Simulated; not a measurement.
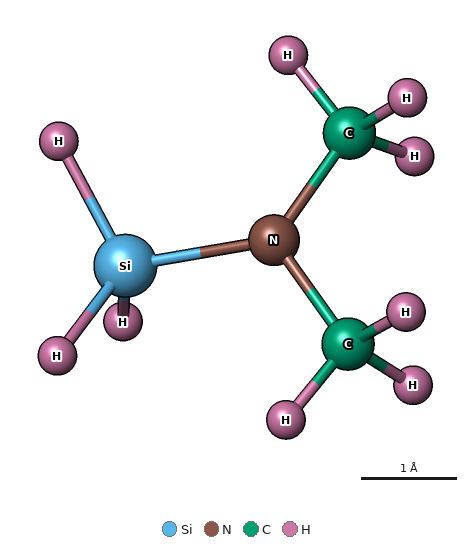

Fig. 1: The structure (ball-and-stick view, seen at a tilt). Bond lengths as drawn: C–H 1.09 to 1.10 Å, C–N 1.44 Å, H–Si 1.49 to 1.50 Å and N–Si 1.72 Å.

## Single-point calculation, with input and output: C2H9NSi

- system: C2H9NSi
- method: RKS r2SCAN0-D4/def2-TZVPP

The geometry comes from this level: PBE0-D4/def2-TZVP.

## Output
```
Functional definition: r2SCAN0
  name "r2SCAN0"
  cite "Bursch, Neugebauer, Ehlert & Grimme, J. Chem. Phys. 156, 134105 (2022) doi:10.1063/5.0086040"
  cite "Furness, Kaplan, Ning, Perdew & Sun, J. Phys. Chem. Lett. 11, 8208 (2020) doi:10.1021/acs.jpclett.0c02405"
  cite "Furness, Kaplan, Ning, Perdew & Sun, J. Phys. Chem. Lett. 11, 9248 (2020) doi:10.1021/acs.jpclett.0c03077"
  parent r2scan
  parameter a = 0.25
  parameter k0 = 0.174
  parameter k1 = 0.065
  parameter a1 = 4.9479
  exchange = (1 - a)*r2scan_x(k0 = k0, k1 = k1, a1 = a1) + a*exact_x
  correlation = r2scan_c
1337 factors; their error is unknown
mean field evaluation 1: about -11579.5861 eV, gradient 5.7e1 eV
mean field evaluation 2: about -11573.2480 eV, gradient 7.6e1 eV
mean field evaluation 4: about -11586.7022 eV, gradient 3.4e0 eV
mean field evaluation 8: about -11586.7264 eV, gradient 2.7e-2 eV
mean field evaluation 16: about -11586.7342 eV, gradient 5.5e-5 eV
mean field -11586.73424260 eV, -425.8046296450 hartree, gradient 5.5e-5 eV, S^2 0.000000; 0 other end points of the search recorded, 0 dependent functions left out
reference -11586.73425377 eV, -425.8046300554 hartree; 21, 21 occupied and 240, 240 virtual orbitals, 1337 factors
Total energy: -11586.80691851 eV, -425.8073004354 hartree
```

The run was set up as follows.

## Input file
```yaml
crystal:
  periodic: [false, false, false]
  atoms:
    - {symbol: Si, position_ang: [0.379054, 1.688385, 0.376257]}
    - {symbol: N, position_ang: [-0.136102, 0.119783, -0.097463]}
    - {symbol: C, position_ang: [0.170121, -0.394290, -1.409541]}
    - {symbol: C, position_ang: [-1.291430, -0.493822, 0.509408]}
    - {symbol: H, position_ang: [-0.426910, 2.821726, -0.178859]}
    - {symbol: H, position_ang: [0.292145, 1.771027, 1.858187]}
    - {symbol: H, position_ang: [1.777968, 1.872182, -0.092533]}
    - {symbol: H, position_ang: [0.328995, -1.479075, -1.367923]}
    - {symbol: H, position_ang: [-0.632537, -0.206266, -2.139218]}
    - {symbol: H, position_ang: [1.086047, 0.060177, -1.793987]}
    - {symbol: H, position_ang: [-1.154811, -1.580123, 0.580240]}
    - {symbol: H, position_ang: [-2.217367, -0.314193, -0.058411]}
    - {symbol: H, position_ang: [-1.439565, -0.111820, 1.522023]}
basis:
  gaussian: {orbitals: def2-TZVPP}
hamiltonian: {xc: {name: r2SCAN0}, dispersion: d4}
```

Run as:
```bash
dft run in.yaml --threads 8 --pin off --events-out ev --progress --plain --max-ram 19148MiB
```

## Key numbers

| quantity | value |
| --- | --- |
| outcome | converged |
| total energy | −11586.8069 eV |
| mean-field energy | −11586.7343 eV |
| dispersion energy | −0.0727 eV |
| SCF solution under orbital rotations | stable |
| hardware | 8 threads of Arm Neoverse V1, 23 GiB of memory available, shared host |
| wall time | 2.4 s (CPU time 15 s) |
| peak memory | 0.65 GiB |
